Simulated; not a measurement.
# Monte Carlo simulation of the spins in GdInNi₄

GdInNi₄ in the cubic space group F4̄3m, with a = 7.010 Å. Classical Heisenberg spins (512 of them), simulated by Monte Carlo with exchange couplings computed with PBEsol with a Hubbard term (U − J = 6.0 eV on Gd, a chosen value on which the result depends).

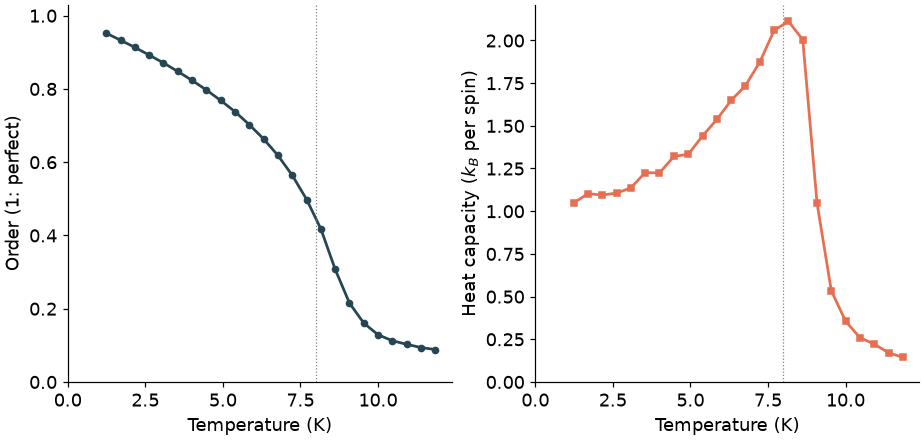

The heat capacity peaks near 8.0 K, where the ferromagnetic order breaks down. Mean-field theory with the same couplings puts the transition at 10.1 K, about 30 % higher, because it leaves out the fluctuations of neighbouring spins. Couplings and temperature belong to the order that was computed; the real material may order differently. Above the peak a little order remains because the simulated piece of crystal is finite, and the scatter of the points is statistical. Towards low temperature the heat capacity tends to one k_B per spin, not to zero: the spins are classical vectors.

The structure is taken as given: this run doesn't tell whether it is the form that the compound takes at room conditions.

Run time: 11 min on 4 threads of Intel Xeon Platinum 8559C (Emerald Rapids), shared host (SCF, exchange couplings and bands, from a saved state, PBEsol+U, spin-polarised, GdInNi4, 6 atoms, k-mesh 10×10×10, cutoff 420 eV). The earlier runs whose files it reads are not counted.
